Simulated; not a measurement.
# How GaP (F-43m) expands on warming

Wanted: α(T), C_P(T) and B(T) of GaP in the quasi-harmonic approximation.

Measurements to reproduce:
- volume expansion coefficient 15.9 1e-6/K, heat capacity C_P per formula unit 44.2 J/mol/K and bulk modulus 88.7 GPa near room temperature (given in “High-Throughput Prediction of Finite-Temperature Properties using the Quasi-Harmonic Approximation”, 2016, arXiv:1603.06924)

Calculated with an electronic-structure code; DFT LDA, scalar-relativistic, plane waves, PAW, in the first sound run; inputs show where later runs differ.

## 1. Set-up

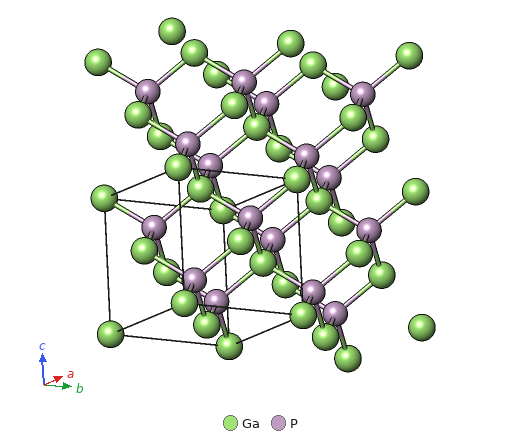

Start, viewed from a free direction; gallium green, phosphorus pink. 1×2×2 cells are drawn. This picture shows the conventional cell, with its axes. Bonds to atoms that aren't drawn are left out. Some periodic images of atoms are drawn too.

## 2. Probe on a coarse mesh

A cheap single point shows whether the cell is a metal or an insulator and how far it is from rest; that sets the k-mesh and the occupations of what follows.

Contents of input.yaml:

```yaml
crystal:
  lattice:
    - [0.0, 2.72525, 2.72525]
    - [2.72525, 0.0, 2.72525]
    - [2.72525, 2.72525, 0.0]
  atoms:
    - { symbol: Ga, position: [0.0, 0.0, 0.0] }
    - { symbol: P, position: [0.25, 0.25, 0.25] }
kpoints:
  mp_grid: { grid: [6, 6, 6] }
hamiltonian:
  xc: lda
scf:
  occupations: { method: gaussian, width: 0.1 }
output:
  forces: true
  stress: true
  eigenvalues: true
```

The run is started by

```sh
dft run input.yaml --threads 4 --pin off --max-ram 16384MiB --backend cpu --events-out ev --progress --plain --runs-dir out
```

Numbers of over 12 decimals in the logs are rounded to 6 here.

The program printed:

```text
Engine: dft, aarch64-unknown-linux-gnu
Pseudopotentials: kind: paw
Pseudopotential: Ga, paw, valence charge 13, recommended cutoff 420 eV (normal), Ga.paw
Pseudopotential: P, paw, valence charge 5, recommended cutoff 420 eV (normal), P.paw
Functional definition: SPW92
  exchange = slater_x
  correlation = pw_c
Crystal: 2 atoms, lattice volume = 40.481 Å³
Basis set: ecut = 420 eV, 749 PW (Γ)
Bands: 13, of which v1, the nominal top of the filled ones, is band 9 counted from 1 (8 counted from 0)
Symmetry: 24 space group operations
Space group: F-43m (ITA 216), of the structure as read, at distance tolerance 3.4e-5 Å
k-points: 16 of 216 (time reversal used)
Non-local potential: Ga, projectors of the file, l = 0: 2, l = 1: 2, l = 2: 3, l = 3: 1
Non-local potential: P, projectors of the file, l = 0: 2, l = 1: 2, l = 2: 2
PAW form: soft (Blöchl's): semilocal exchange-correlation on the pseudo side does not see the compensation charge
PAW frozen core: Ga, regenerated for the run's functional, and the local potential with it (the file was generated under x = pbe(κ = 0.804, μ = 0.219515), c = pbe(β = 0.066725))
PAW frozen core: P, regenerated for the run's functional, and the local potential with it (the file was generated under x = pbe(κ = 0.804, μ = 0.219515), c = pbe(β = 0.066725))
PAW one-centre angular grid: Ga, 590 points (default); XC on 64 Gauss nodes
PAW one-centre angular grid: P, 110 points (default); XC on 64 Gauss nodes
Initial density: superposition of atomic densities (neutral atoms: chi_scale 0, normalization atom), corrected by the library's trained network
Initial wavefunctions: pseudopotential atomic-orbital guess
Functional: x = slater, c = lda
SCF iter   1: F=—  HF=-4433.744238 eV  |F-HF|=—  |Δ(HF+E_count)|=         —  Δρ=6.00e-3  dr2=1.48e-2  ethr=1.77e-3  ⟨swp⟩=6.1  Hψ=1344  notcnv=0
preconditioner: auto → none  [insulator: Δε(μ)=1.435 eV  Ē_g=15.498 eV  σ=0.100 eV  W_gap=1.00  n_scr=14 (ndim 8)  ℏωp=24.8 eV  f_vac=0.011  D(μ)=0.00/eV (n_scr^D=0)  ε∞_Penn≈3.6]
SCF iter   2: F=—  HF=-4433.739064 eV  |F-HF|=—  |Δ(HF+E_count)|=   5.17e-3  Δρ=2.96e-3  dr2=1.56e-3  ethr=8.21e-5  ⟨swp⟩=1.9  Hψ=376  notcnv=0
SCF iter   3: F=—  HF=-4433.738653 eV  |F-HF|=—  |Δ(HF+E_count)|=   4.11e-4  Δρ=9.40e-4  dr2=2.74e-4  ethr=8.64e-6  ⟨swp⟩=2.0  Hψ=359  notcnv=0
SCF iter   4: F=—  HF=-4433.738551 eV  |F-HF|=—  |Δ(HF+E_count)|=   1.02e-4  Δρ=3.47e-4  dr2=2.23e-5  ethr=1.52e-6  ⟨swp⟩=2.0  Hψ=348  notcnv=0
SCF iter   5: F=—  HF=-4433.738545 eV  |F-HF|=—  |Δ(HF+E_count)|=   5.82e-6  Δρ=1.85e-5  dr2=9.75e-8  ethr=1.24e-7  ⟨swp⟩=2.9  Hψ=359  notcnv=0
SCF iter   6: F=-4433.738545 eV  HF=-4433.738545 eV  |F-HF|=4.32e-9  |Δ(HF+E_count)|=   1.03e-8  Δρ=3.69e-6  dr2=6.56e-9  ethr=5.42e-10  ⟨swp⟩=4.2  Hψ=1138  notcnv=0
SCF 1 converged in 6 iterations: F = -4433.738545 eV  dr2 = 6.56e-9
  greatest PAW one-centre occupation: 0.994 electrons in one spin orbital (limit 2), on the Ga atom at site 0 (counted from 0), in its partial waves of l = 2
SCF converged after 6 iterations
Free energy (F): -4433.738545 eV
Harris-Foulkes:  -4433.738545 eV  (|F-HF|=4.32e-9)
Internal energy: -4433.738545 eV  (E = F + TS)
E sigma→0 (E₀):  -4433.738545 eV
Fermi energy:    7.591949 eV
--- Per-component energies (eV) ---
  E_band       = -64.404350
  E_kinetic    = 186.696891
  E_local      = -2206.027470  (includes V_loc(G=0)·N_el)
  E_nonlocal   = 462.041103
  E_hartree    = 1017.480564
  E_xc         = -130.094123
  E_vxc        = -119.631437  (∫ρ·V_xc dr)
  E_paw        = -2453.036282  (= ΣΔE_a)
  E_vpaw       = -422.446274  (= ΣTr[D̂ρ^β])
  E_aug_tail   = -0.000117  (compensation charges beyond the density's cutoff)
  E_ewald      = -1312.644944
  E_core_change = 1.845831  (= ΣΔE_core)
  E_smearing   = -0.000000  (= −TS)
  E_closure    = 0.000000  (closes the sum)
  Σ components = -4433.738545   (vs F -4433.738545, Δ=0.00e0)
--- Forces (eV/Å), atoms counted from 1 ---
  atom   1  Ga     0.00000000     0.00000000     0.00000000
  atom   2  P     -0.00000000     0.00000000    -0.00000000
  max |Σ_I F_I| component: 1.11e-16 eV/Å
--- Stress (GPa, compression-positive) ---
       -2.730407       0.000000      -0.000000
        0.000000      -2.730407       0.000000
       -0.000000       0.000000      -2.730407
  P = ⅓ Tr σ = -2.7304 GPa (-27.304 kbar)
--- Band table (eV; the first three rows and the last of 16) ---
  k-point 0: bands = [... 5 lower, -5.6732, 6.8480, 6.8480, 6.8480, 8.4543, 10.6292, 10.6292, 10.6292]
  k-point 1: bands = [... 5 lower, -5.3172, 4.4042, 6.4703, 6.4703, 9.0909, 11.1818, 11.1818, 11.7258]
  k-point 2: bands = [... 5 lower, -4.3650, 1.5694, 5.9296, 5.9296, 8.5719, 11.5617, 11.5617, 14.2503]
  k-point 15: bands = [... 5 lower, -2.6005, 0.1418, 3.4274, 3.5340, 10.1911, 10.3705, 14.2598, 14.2846]
```

Run time: 0.99 s. Hardware: 4 threads of Arm Neoverse V1, shared host; peak memory 0.28 GiB.

The column dr2 measures how far the density is from self-consistency, as an energy; F and HF (Harris–Foulkes) agree once it is small.

Numbers from this step:

```
pressure          : -2.730 GPa
gap on the k-mesh : 1.491 eV
volume per atom   : 20.24 Å³
```

The start is under -2.7 GPa at this level and looks like an insulator or semiconductor on this mesh.

## 3. Relaxation

Phonons are second derivatives about a minimum, so cell and atoms are relaxed first, inside the symmetry of the start.

input.yaml, the sections that differ from step 2:

```yaml
kpoints:
  mp_grid: { grid: [8, 8, 8] }
scf:
  occupations: { method: gaussian, width: 0.02 }
relax:
  adjacent_minimum: "off"
  f_tol: 0.005
  max_steps: 80
  cell: { stress_tol: 0.05 }
# crystal, hamiltonian, output: as in step 2
```

The program printed:

```text
[...]
Crystal: 2 atoms, lattice volume = 40.481 Å³
Basis set: ecut = 420 eV, 749 PW (Γ)
Bands: 13, of which v1, the nominal top of the filled ones, is band 9 counted from 1 (8 counted from 0)
Symmetry: 24 space group operations
[...]
k-points: 29 of 512 (time reversal used)
[...]
SCF iter   1: F=—  HF=-4433.760307 eV  |F-HF|=—  |Δ(HF+E_count)|=         —  Δρ=6.34e-3  dr2=1.69e-2  ethr=1.77e-3  ⟨swp⟩=6.5  Hψ=2585  notcnv=0
[...]
SCF iter   6: F=-4433.754006 eV  HF=-4433.754006 eV  |F-HF|=6.66e-9  |Δ(HF+E_count)|=   1.35e-8  Δρ=4.06e-6  dr2=8.50e-9  ethr=5.56e-10  ⟨swp⟩=6.8  Hψ=1873  notcnv=0
SCF 1 converged in 6 iterations: F = -4433.754006 eV  dr2 = 8.50e-9
[...]
relax step   1: F+E_penalty+E_count = -4433.75400642 eV  Δ(F+E_penalty+E_count) = +0.000e0 eV  max|allowed force component| = 2.498e-16 eV/Å  Δτ_max = 0.0000 Å  P = -2.749 GPa  Ω = 40.481 Å³  (6 SCF iters, dr2 threshold 1.00e-7 eV, accepted)
Crystal: 2 atoms, lattice volume = 39.560 Å³
[...]
iter 1 solved again at ethr=4.96e-6 eV; its pass at ethr=3.10e-3 eV (dr2=8.93e-4 eV) is discarded
[...]
SCF iter   5: F=-4433.764752 eV  HF=-4433.764752 eV  |F-HF|=2.95e-9  |Δ(HF+E_count)|=   3.75e-7  Δρ=1.51e-5  dr2=5.05e-8  ethr=1.11e-9  ⟨swp⟩=7.0  Hψ=2035  notcnv=0
SCF 2 converged in 5 iterations: F = -4433.764752 eV  dr2 = 5.05e-8
relax step   2: F+E_penalty+E_count = -4433.76475210 eV  Δ(F+E_penalty+E_count) = -1.075e-2 eV  max|allowed force component| = 6.939e-17 eV/Å  Δτ_max = 0.0000 Å  P = -0.861 GPa  Ω = 39.560 Å³  energy of the carried Pulay correction = +2.548e-4 eV  (5 SCF iters, dr2 threshold 2.00e-7 eV, accepted)
Crystal: 2 atoms, lattice volume = 39.154 Å³
[...]
SCF iter   4: F=-4433.765902 eV  HF=-4433.765902 eV  |F-HF|=2.11e-7  |Δ(HF+E_count)|=   7.79e-7  Δρ=2.39e-5  dr2=1.15e-7  ethr=1.11e-9  ⟨swp⟩=5.0  Hψ=2209  notcnv=0
SCF 3 converged in 4 iterations: F = -4433.765902 eV  dr2 = 1.15e-7
relax step   3: F+E_penalty+E_count = -4433.76590202 eV  Δ(F+E_penalty+E_count) = -1.150e-3 eV  max|allowed force component| = 5.667e-17 eV/Å  Δτ_max = 0.0000 Å  P = +0.052 GPa  Ω = 39.154 Å³  energy of the carried Pulay correction = +3.690e-4 eV  (4 SCF iters, dr2 threshold 2.00e-7 eV, accepted)
[...]
relax step   4: F+E_penalty+E_count = -4433.76589950 eV  Δ(F+E_penalty+E_count) = +2.514e-6 eV  max|allowed force component| = 7.864e-17 eV/Å  Δτ_max = 0.0000 Å  P = +0.001 GPa  Ω = 39.176 Å³  energy of the carried Pulay correction = +3.628e-4 eV  (4 SCF iters, dr2 threshold 6.71e-9 eV, accepted)
[...]
SCF iter   1: F=—  HF=-4433.765545 eV  |F-HF|=—  |Δ(HF+E_count)|=         —  Δρ=3.96e-5  dr2=1.18e-7  ethr=1.45e-6  ⟨swp⟩=3.0  Hψ=3473  notcnv=0
eigensolver tolerance schedule: the retry pair's looser diagonalisation over-reported the residual by 2212.55 of it (diagonalisation noise at an unbounded share of the residual, at the tolerance the schedule requests for it); recorded, not acted on — ethr = c·dr2/N_el stays at c = 1.0e-1
[...]
SCF iter   2: F=—  HF=-4433.765545 eV  |F-HF|=—  |Δ(HF+E_count)|=   3.44e-7  Δρ=2.55e-5  dr2=7.82e-8  ethr=6.53e-10  ⟨swp⟩=2.8  Hψ=707  notcnv=0
[...]
SCF iter   5: F=-4433.765545 eV  HF=-4433.765545 eV  |F-HF|=7.28e-12  |Δ(HF+E_count)|=  4.46e-11  Δρ=2.94e-7  dr2=7.26e-12  ethr=1.00e-12  ⟨swp⟩=7.2  Hψ=2047  notcnv=0
SCF 5 converged in 5 iterations: F = -4433.765545 eV  dr2 = 7.26e-12
relax step   5: F+E_penalty+E_count = -4433.76554488 eV  Δ(F+E_penalty+E_count) = +3.546e-4 eV  max|allowed force component| = 5.089e-17 eV/Å  Δτ_max = 0.0000 Å  P = -0.005 GPa  Ω = 39.176 Å³  stress off target by 4.62e-3 GPa  SCF on the basis re-selected at this cell (its energy is not comparable with the rows above)  (5 SCF iters)
basis re-selected at this cell: Δ(F+E_penalty+E_count) = +3.546e-4 eV, ΔP = -0.005 GPa vs the last step (what re-selecting the basis moved, of the pressure what is left beyond the Pulay correction that the steps carried, after the strain that the cell walked since its last selection, with what the two solves' SCF thresholds leave and, on support functions, any second-order correction that the steps lacked; it is no m [...]
SCF converged after 5 iterations
Free energy (F): -4433.765545 eV
[...]
Internal energy: -4433.765545 eV  (E = F + TS)
E sigma→0 (E₀):  -4433.765545 eV
Fermi energy:    7.976980 eV
[...]
--- Stress (GPa, compression-positive) ---
       -0.004618      -0.000000      -0.000000
       -0.000000      -0.004618       0.000000
       -0.000000       0.000000      -0.004618
  P = ⅓ Tr σ = -0.0046 GPa (-0.046 kbar)
--- Band table (eV; the first three rows and the last of 29) ---
  k-point 0: bands = [... 5 lower, -5.5087, 7.2617, 7.2617, 7.2617, 9.1426, 11.0386, 11.0386, 11.0386]
  k-point 1: bands = [... 5 lower, -5.2976, 5.5793, 7.0151, 7.0151, 9.7185, 11.4059, 11.4059, 11.6762]
  k-point 2: bands = [... 5 lower, -4.6974, 3.2512, 6.5579, 6.5579, 9.3632, 11.9249, 11.9249, 13.6086]
  k-point 28: bands = [... 5 lower, -2.2470, 0.4738, 3.4835, 3.6265, 11.8601, 12.1655, 13.2567, 13.3183]
--- Relaxed structure (4 steps of the walk, 4 accepted, 1 SCFs on fresh bases) ---
  F+E_penalty+E_count = -4433.76554488 eV   max|allowed force component| = 5.089e-17 eV/Å   (the final SCF, on the basis selected at the relaxed cell)
  cell:  # Å, volume = 39.1760 Å³
    - [0, 2.695650, 2.695650]
    - [2.695650, 0, 2.695650]
    - [2.695650, 2.695650, 0]
  atoms:
    - { symbol: Ga, position: [0, 0, 0] }
    - { symbol: P, position: [0.250000, 0.250000, 0.250000] }
```

It took 2.9 s on 4 threads; peak memory 0.33 GiB.

The steps of the relaxation:

```
step  energy less that of the first step (eV)  largest force component (eV/Å)  pressure (GPa)  volume (Å³)
   1                                   0.0000                          0.0000           -2.75        40.48
   2                                  -0.0107                          0.0000           -0.86        39.56
   3                                  -0.0119                          0.0000            0.05        39.15
   4                                  -0.0119                          0.0000            0.00        39.18
  5*                                  -0.0115                          0.0000            0.00        39.18
```

Relaxation steps marked * repeat the geometry before them on a plane-wave basis chosen anew for their cell, so energy and pressure can jump there.

The run keeps the 24 symmetry operations that it works with, so distortions that break them were not tested.

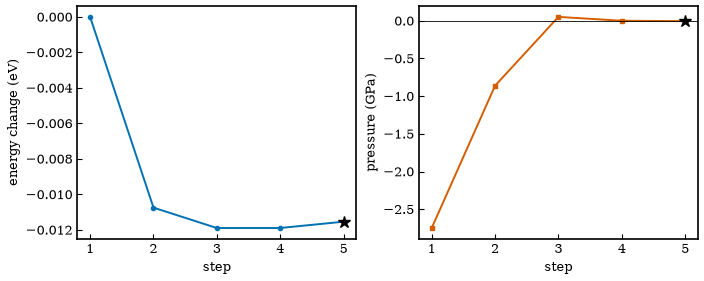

Energy and pressure along the relaxation. Stars mark steps on a basis chosen anew.

```
conventional cell, symmetrised  before  after  change
                         a (Å)   5.451  5.391  -1.1 %
                         b (Å)   5.451  5.391  -1.1 %
                         c (Å)   5.451  5.391  -1.1 %
              volume (Å³/atom)   20.24  19.59  -3.2 %
```

Final coordinates:

```
Ga P
1.0
     0.00000    2.69565    2.69565
     2.69565    0.00000    2.69565
     2.69565    2.69565    0.00000
Ga P
1 1
Direct
  0.00000 0.00000 0.00000
  0.25000 0.25000 0.25000
```

This step gave:

```
pressure          : -0.004618 GPa
gap on the k-mesh : 1.431 eV
volume per atom   : 19.59 Å³
```

The relaxation ends with a pressure of 0.00 GPa.

## 4. Tight relaxation

The thresholds are tightened for a last relaxation ahead of the phonons, and where mesh or smearing change with them the cell follows.

input.yaml, the sections that differ from step 3:

```yaml
crystal:
  lattice:
    - [0.0, 2.6956500659, 2.6956500659]
    - [2.6956500659, 0.0, 2.6956500659]
    - [2.6956500659, 2.6956500659, 0.0]
  atoms:
    - { symbol: Ga, position: [0.0, 0.0, 0.0] }
    - { symbol: P, position: [0.25, 0.25, 0.25] }
scf:
  occupations: { method: fixed }
relax:
  adjacent_minimum: "off"
  f_tol: 0.001
  max_steps: 60
  cell: { stress_tol: 0.01 }
# kpoints, hamiltonian, output: as in step 3
```

The program printed:

```text
[...]
Crystal: 2 atoms, lattice volume = 39.176 Å³
Basis set: ecut = 420 eV, 749 PW (Γ)
Bands: 13, of which v1, the nominal top of the filled ones, is band 9 counted from 1 (8 counted from 0)
Symmetry: 24 space group operations
[...]
k-points: 29 of 512 (time reversal used)
[...]
k-point 28: bands = [... 5 lower, -2.2470, 0.4738, 3.4835, 3.6265, 11.8601, 12.1655, 13.2567, 13.3183]
--- Relaxed structure (1 steps of the walk, 1 accepted, 1 SCFs on fresh bases) ---
[...]
cell:  # Å, volume = 39.1760 Å³
    - [0.0, 2.6956500659, 2.6956500659]
    - [2.6956500659, 0.0, 2.6956500659]
    - [2.6956500659, 2.6956500659, 0.0]
  atoms:
    - { symbol: Ga, position: [0.0, 0.0, 0.0] }
    - { symbol: P, position: [0.25, 0.25, 0.25] }
[key lines of the parts left out:]
SCF converged after 6 iterations
Free energy (F): -4433.765545 eV
Fermi energy:    7.261654 eV
P = ⅓ Tr σ = -0.0046 GPa (-0.046 kbar)
```

The job ended after 1.3 s (4 threads; peak memory 0.32 GiB).

Little changed from the start: no atom moved by 0.005 Å and no cell edge by 0.1 %.

Numbers from this step:

* pressure: -0.004617 GPa

The residual pressure is -0.0046 GPa, small enough for phonons.

[end of part 1 of 4]

[Logs are printed without paths, hosts, clocks, repeated set-up lines and the standing remarks that a program may print on its own settings, such as how far it seeks lower states.]

[Hosts, paths, dates, database ids (printed as entryN), source tags and the programs' standing remarks are cut or masked in the printed files.]

[A step with changed settings may run another functional than the one named; its input shows which.]
